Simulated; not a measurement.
# From PBE to G0W0: Te2Mo (2H monolayer)

Wanted: the fundamental gap of Te2Mo (2H monolayer) with a many-body correction, and what it costs.

Calculated with an electronic-structure code; PBE, then G0W0 on it, plane waves, PAW.

**The experiments to reproduce.**

- Gap 1.352 ± 0.003 eV: free-particle direct gap at K; magneto-absorption of Rydberg excitons; 4 K; monolayer (exfoliated monolayer encapsulated in hBN; kappa assumed 4.4) (“Revealing exciton masses and dielectric properties of monolayer semiconductors with high magnetic fields”, 2019, pmc:6744484).

- Gap 1.175 eV: optical gap, A:1s exciton energy at zero field; optical transmission; 4 K; monolayer (exfoliated monolayer encapsulated in hBN) (“Revealing exciton masses and dielectric properties of monolayer semiconductors with high magnetic fields”, 2019, pmc:6744484).

- Gap 1.9 eV: quasiparticle gap from dI/dV spectrum; scanning tunneling spectroscopy; 9 K; monolayer (MBE-grown monolayer on HOPG, 1H domain) on HOPG (“Electronic Janus lattice and kagome-like bands in coloring-triangular MoTe2 monolayers”, 2023, pmc:10562484).

- Gap 1.1 eV: direct optical gap (A exciton) from PL; photoluminescence; 300 K; monolayer (exfoliated monolayer on 90 nm SiO2/Si) on SiO2/Si (“Direct versus indirect band gap emission and exciton-exciton annihilation in atomically thin molybdenum ditelluride (MoTe2)”, 2016, arxiv:1602.03071).

Report form: the programs' logs are mostly left out.

## (1) Starting point

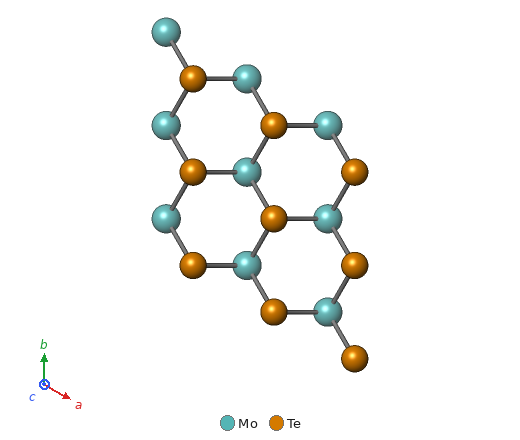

The cell as given, from above (molybdenum teal, tellurium orange). 3×3×1 cells are drawn.

The cell holds 3 atoms: 1 Mo and 2 Te. Its edges and angles: a = 3.961 Å, b = 3.961 Å, c = 34.900 Å, α = 90.0°, β = 90.0°, γ = 120.0°. Vacuum lies along c.

The start is a generated structure, not a measured one. Spin-orbit coupling is left out unless a step names it. The default PAW set here is soft_2. Its files were made with PBE. The Coulomb interaction is cut off across the vacuum.

## (2) Relaxation

Gaps follow bond lengths, so the structure is brought to rest first.

This step: DFT, PBE, plane waves, PAW.

Contents of input.yaml:

```yaml
crystal:
  lattice:
    - [3.96064994, 0.0, 0.0]
    - [-1.98032497, 3.4300234635, 0.0]
    - [0.0, 0.0, 34.9]
  atoms:
    - { symbol: Mo, position: [0.3333333333, 0.6666666667, 0.5] }
    - { symbol: Te, position: [0.6666666667, 0.3333333333, 0.5554024539] }
    - { symbol: Te, position: [0.6666666667, 0.3333333333, 0.4445975461] }
  periodic: [true, true, false]
kpoints:
  mp_grid: { grid: [6, 6, 1] }
hamiltonian:
  xc: pbe
scf:
  occupations: { method: fermi_dirac, width: 0.02 }
relax:
  f_tol: 0.01
  max_steps: 100
  cell: {}
```

Run with:

```console
dft run input.yaml --threads 3 --pin off --max-ram 92160MiB --backend cuda --events-out ev --progress --plain --runs-dir out --devices 1 --max-vram 13GiB
```

The job ended after 17 s (1 × NVIDIA H100 80GB HBM3 (shared by 6 runs) with 3 threads of AMD EPYC 7R13 (Zen 3), shared host; peak memory 1.1 GiB; 21 s of CPU time).

The steps of the relaxation:

| step | energy less that of the first step (eV) | largest force component (eV/Å) | volume (Å³) |
| --- | --- | --- | --- |
| 1 | 0.0000 | 2.2322 | 474.12 |
| 2 | -0.7611 | 0.5152 | 461.89 |
| 3 | -1.2039 | 0.6038 | 417.70 |
| 4 | -1.3596 | 0.0335 | 375.34 |
| 5 | -1.3646 | 0.0357 | 382.99 |
| 6 | -1.3648 | 0.0044 | 381.98 |
| 7* | -1.3626 | 0.0051 | 381.98 |

Relaxation steps marked * repeat the geometry before them on a plane-wave basis chosen anew for their cell, so energy and pressure can jump there.

Forces are held to the 12 operations that the run works with; a distortion that breaks them can't arise in this run.

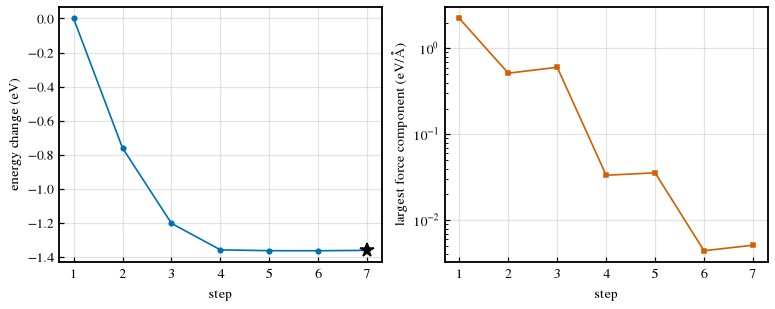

Energy and largest force along the relaxation. Stars mark steps on a basis chosen anew.

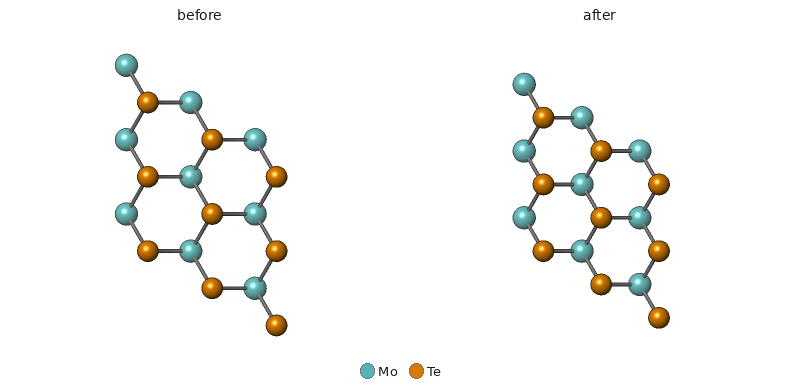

Before and after, at one scale.

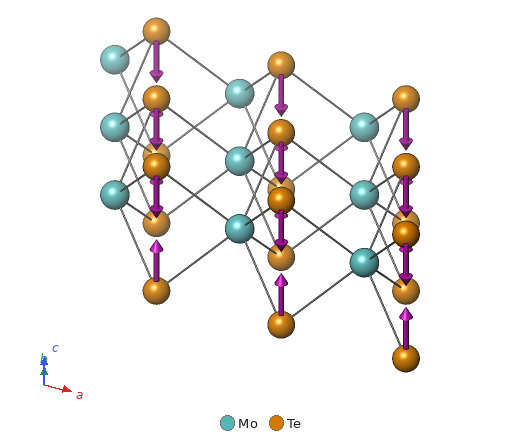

Displacements in the relaxation, exaggerated, measured against the changing cell; the longest in the cell stands for 0.13 Å. 3×3×1 cells are drawn.

```
cell as run  before  after   change
      a (Å)   3.961  3.555  -10.2 %
      b (Å)   3.961  3.555  -10.2 %
```

The atoms that moved most (Å, along periodic axes as changes of fractional coordinates times the final cell, across vacuum about the mean position):

```
atom     dx     dy      dz  length
 Te3  0.000  0.000   0.126   0.126
 Te2  0.000  0.000  -0.126   0.126
```

Final coordinates:

```xyz
3
Lattice="3.5550 0.0000 0.0000 -1.7775 3.0787 0.0000 0.0000 0.0000 34.9000" Properties=species:S:1:pos:R:3
Mo    0.0000    2.0525   17.4500
Te    1.7775    1.0262   19.2578
Te    1.7775    1.0262   15.6422
```

## (3) The PBE band structure

The cheap functional maps the bands first; the places of the edges decide which points the dearer methods must see.

The cell differs from the one that the last finished run ended in (c 34.900 → 30.400 Å).

Contents of input.yaml:

```yaml
crystal:
  lattice:
    - [3.5550178363, 0.0, 0.0]
    - [-1.7775089182, 3.0787357571, 0.0]
    - [0.0, 0.0, 30.4]
  atoms:
    - { symbol: Mo, position: [0.3333333333, 0.6666666667, 0.5] }
    - { symbol: Te, position: [0.6666666667, 0.3333333333, 0.5594686411] }
    - { symbol: Te, position: [0.6666666667, 0.3333333333, 0.4405313589] }
  periodic: [true, true, false]
kpoints:
  mp_grid: { grid: [6, 6, 1] }
  band_path:
    path:
      - [0, 0, 0]
      - [0.5, 0, 0]
      - [0.3333333333333, 0.3333333333333, 0]
      - [0, 0, 0]
    npoints: 10
hamiltonian:
  xc: pbe
scf:
  occupations: { method: fermi_dirac, width: 0.02 }
  n_extra_bands: 5
output:
  eigenvalues: true
  forces: true
  stress: true
  write_density: true
  write_potential: true
  elf: true
  volumetric_format: npy
```

Elapsed: 11 s, on 1 × NVIDIA H100 80GB HBM3 (shared by 6 runs) with 3 threads; peak memory 1 GiB.

This step gave:

```yaml
filled_bands: 23
gap: 1.076 eV
valence_top_at: K
conduction_bottom_at: K
least_direct_gap: 1.076 eV
cell_height: 30.40 Å
thickness_between_outer_atoms: 3.616 Å
ionisation_potential_top_face: 4.869 eV
electron_affinity_top_face: 3.793 eV
```

The gap is direct, at (0.333, 0.333, 0.000).

Electronic bands along the path, in eV, zero at the top of the highest nominally filled band:

```csv
point,band 20,band 21,band 22,band 23,band 24,band 25,band 26,band 27
Γ,-1.64,-0.87,-0.87,-0.45,3.04,3.04,3.31,3.31
M,-2.27,-1.62,-0.73,-0.32,1.39,1.72,3.26,3.63
K,-2.91,-2.91,-1.72,0.00,1.08,1.88,2.50,4.00
Γ,-1.64,-0.87,-0.87,-0.45,3.04,3.04,3.31,3.31
```

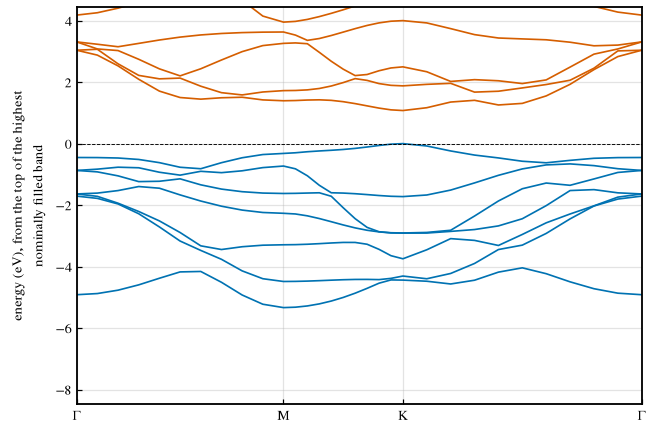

Electronic bands along the path; lines of filled and empty bands in two colours.

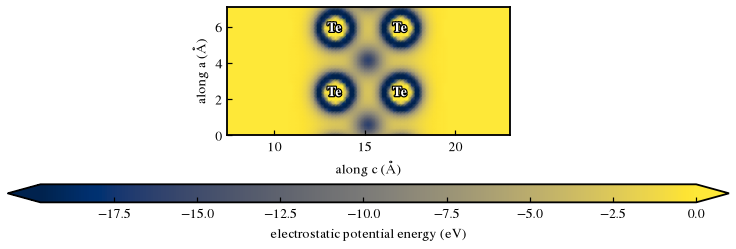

Electrostatic potential energy in the ca plane at fractional y = 0.333, with atoms of Te within 0.2 Å of it. With pseudopotentials it is smooth inside the atoms' cores, unlike the true potential. The far vacuum is left out of the map.

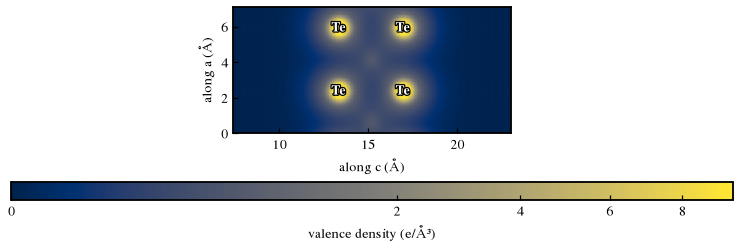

Valence density in the ca plane at fractional y = 0.333, with atoms of Te within 0.2 Å of it. It is the smooth field of the valence electrons, not physical close to the nuclei. The colour scale is stretched toward low values. The far vacuum is left out of the map.

## (4) G0W0 on the 9×9×1 mesh

Now the one-shot GW correction: screening in the RPA, then the self-energy of the levels asked for.

This step: G0W0 on PBE, plane waves, PAW.

input.yaml, the sections that differ from step 3:

```yaml
kpoints:
  mp_grid: { grid: [9, 9, 1] }
scf:
  occupations: { method: fixed }
  convergence: { dr2_threshold: 1.0e-10 }
gw:
  n_empty_bands: 871
  ecut_chi: 110.0
  qp_bands: [v2, c2]
  qp_kpoints: band_edges
  screening: { model: contour_deformation }
# crystal, hamiltonian: as in step 3
# output: removed
```

Wall time 2.2 min (1 × NVIDIA H100 80GB HBM3 (shared by 6 runs) with 3 threads); peak memory 4.3 GiB; 3.7 min of CPU time.

This step gave:

```yaml
bands_summed: 894
plane_waves_in_the_screening_matrix: 777
q_points_in_the_mesh: 81
g0w0_gap_on_the_mesh: 1.604 eV
k_of_the_valence_top: 0.3333, 0.3333, 0
k_of_the_conduction_bottom: 0.3333, 0.3333, 0
starting_gap_on_the_mesh: 1.078 eV
z_at_the_valence_top: 0.6845
z_at_the_conduction_bottom: 0.6783
least_direct_g0w0_gap_on_the_computed_points: 1.604 eV
```

The gap on the mesh goes from 1.08 eV to 1.60 eV, a correction of +0.53 eV. Between the two edge states, bare exchange in place of the xc potential would open the gap by 4.30 eV, and correlation takes back 3.78 eV.

Limits: finite bands, cutoff and mesh; coarse mesh for a sheet; no spin-orbit coupling. v1 is the top filled band, c1 the lowest empty one. The levels before and after the correction (eV, zero at the valence-band top of each column):

|  | conduction bottom | valence top |
| --- | --- | --- |
| Kohn-Sham | 1.08 | 0.00 |
| G0W0 | 1.60 | 0.00 |

|  | level | occupation | energy (eV) |
| --- | --- | --- | --- |
| Kohn-Sham | (0.333 0.333 0) v2 | 2 | -1.723 |
| Kohn-Sham | (0.333 0.333 0) v1 | 2 | 0.000 |
| Kohn-Sham | (0.333 0.333 0) c1 | 0 | 1.078 |
| Kohn-Sham | (0.333 0.333 0) c2 | 0 | 1.880 |
| G0W0 | (0.333 0.333 0) v2 | 2 | -2.029 |
| G0W0 | (0.333 0.333 0) v1 | 2 | 0.000 |
| G0W0 | (0.333 0.333 0) c1 | 0 | 1.604 |
| G0W0 | (0.333 0.333 0) c2 | 0 | 2.378 |

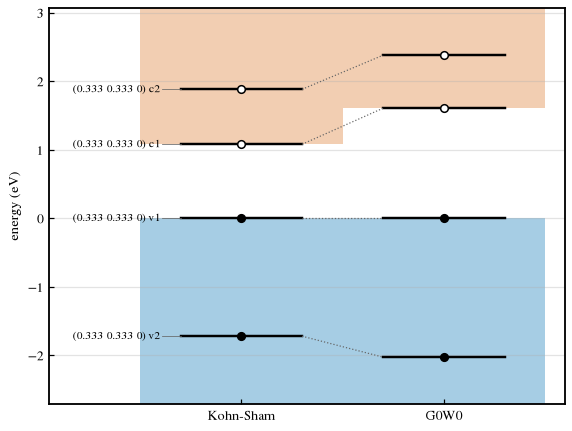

Levels before and after the correction. Shaded: valence and conduction bands. Filled marks are occupied levels, open marks empty ones.

The parts of the quasiparticle energy at the two band edges (eV; QP = start + Σx + Σc − Vxc):

```csv
run,edge,start,Σx,Σc,Vxc,Z,QP
G0W0,valence top,-4.87,-18.21,0.03,-18.11,0.68,-4.94
G0W0,conduction bottom,-3.79,-15.37,-3.75,-19.58,0.68,-3.34
```

## (5) What spin-orbit coupling does to the gap

Spin-orbit coupling can split or shift the edges; a non-collinear run measures by how much.

This step: DFT, PBE with spin-orbit coupling, plane waves, PAW.

input.yaml, the sections that differ from step 4:

```yaml
kpoints:
  mp_grid: { grid: [9, 9, 1] }
  band_path:
    path:
      - [0, 0, 0]
      - [0.5, 0, 0]
      - [0.3333333333333, 0.3333333333333, 0]
      - [0, 0, 0]
    npoints: 10
scf:
  occupations: { method: fermi_dirac, width: 0.02 }
  n_extra_bands: 10
magnetization:
  noncollinear: true
  spin_orbit: true
output:
  eigenvalues: true
  forces: true
  stress: true
# crystal, hamiltonian: as in step 4
# gw: removed
```

The job ended after 14 s (1 × NVIDIA H100 80GB HBM3 (shared by 6 runs) with 3 threads; peak memory 1.4 GiB).

This step gave:

| Quantity | Value |
| --- | --- |
| filled bands | 46 |
| gap | 0.9439 eV |
| valence top at | K |
| conduction bottom at | K |
| least direct gap | 0.9439 eV |
| cell height | 30.40 Å |
| thickness between outer atoms | 3.616 Å |
| ionisation potential (top face) | 4.737 eV |
| electron affinity (top face) | 3.793 eV |

The gap stands −0.13 eV against PBE.

With spin-orbit coupling the PBE gap goes from 1.076 eV to 0.944 eV, a change of −0.132 eV, read at the same corners and edge points and on the mesh. Added to the G0W0 gap, 1.604 eV, it gives 1.472 eV.

## (6) Outcome

```yaml
pbe_gap: 1.08 eV, direct
g0w0_gap_on_the_mesh: 1.60 eV, from k = (0.333, 0.333, 0.000) to k = (0.333, 0.333, 0.000)
with_the_spin_orbit_change: 1.47 eV
gw_settings: 9×9×1 mesh, 871 empty bands, screening to 110 eV
known_limits: not at the basis limit; coarse mesh for a sheet
```

What this shows: G0W0 changes the gap by +0.53 eV, from 1.08 eV to 1.60 eV on the mesh: the valence edge shifts by −0.07 eV and the conduction edge by +0.45 eV on the run's own scale; in a sheet such absolute shifts are far from their band limit. Z is 0.68 and 0.68 at the edges. The GW step took 2.2 min, about 12 times the 11 s of the PBE step. Bands and cutoff are finite, so the gap is not at the basis limit. The miss can reach some tenths of an eV and take either sign; the mesh is an error of its own. Against experiment, by G0W0@PBE with the spin-orbit change: the direct gap of 1.47 eV lies +0.12 eV from the measured 1.352 ± 0.003 eV (electronic, 4 K, encapsulated, 2019); the direct gap of 1.47 eV lies +0.30 eV from the measured 1.175 eV (exciton, 4 K, encapsulated, 2019); the gap of 1.47 eV lies −0.43 eV from the measured 1.9 eV (electronic, 9 K, on HOPG, 2023); the direct gap of 1.47 eV lies +0.37 eV from the measured 1.1 eV (exciton, 300 K, on SiO2/Si, 2016). An exciton line or allowed optical edge lies below the quasiparticle gap by the binding energy; a forbidden edge can push the onset above it. The computed sheet is free-standing; a substrate or cover screens it further and lowers both gap and binding, while the exciton line moves little. The calculation has static nuclei and no excitons; a measured gap holds zero-point and thermal motion, which mostly lowers it. The mesh in the plane is coarse for a sheet; gap and any exciton binding can still move on denser ones.

[Paths, hosts, dates, memory and timing lines, banners, echoed tables and standing remarks are left out of the program output.]

[Logs are printed without paths, hosts, clocks, repeated set-up lines and the standing remarks that a program may print on its own settings, such as how far it seeks lower states.]

[Runs of the session that timed out or met a known fault of the program may be left out.]

[Cells called generated may have been cut or substituted from an entry of the Crystallography Open Database or the Materials Project.]

[Hosts, paths, dates, database ids (printed as entryN), source tags and the programs' standing remarks are cut or masked in the printed files.]
